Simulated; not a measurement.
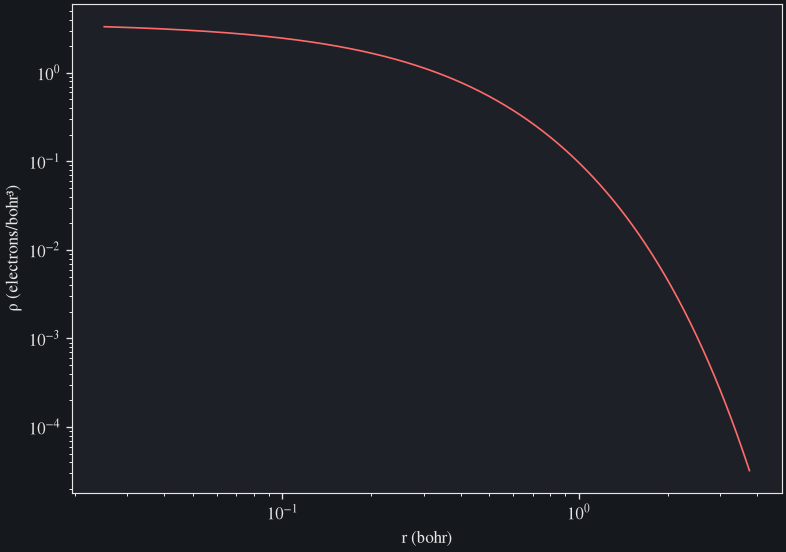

System: the neutral helium atom, configuration 1s2. Method: scalar-relativistic Kohn-Sham, SCAN, spin-polarised, spherical densities, finite nucleus; computed with the in-house radial solver.

The plot shows the electron density ρ(r) on a logarithmic scale.

Q: What does the plot show?

Answer: The density falls from 3.3 electrons/bohr³ at the inner end (r = 0.025 bohr) to 0.001 at r = 2.53 bohr, a common measure of the size of an atom or ion. The highest occupied orbital, 1s (⟨r⟩ = 0.936 bohr, −16.5 eV), is also the most diffuse and sets the fall-off far out: over the last part drawn ln ρ falls by 2.7 per bohr, against 2√(−2ε) = 2.2 for the pure exponential.

The run behind this needed 0.05 s on one thread (processor not recorded).
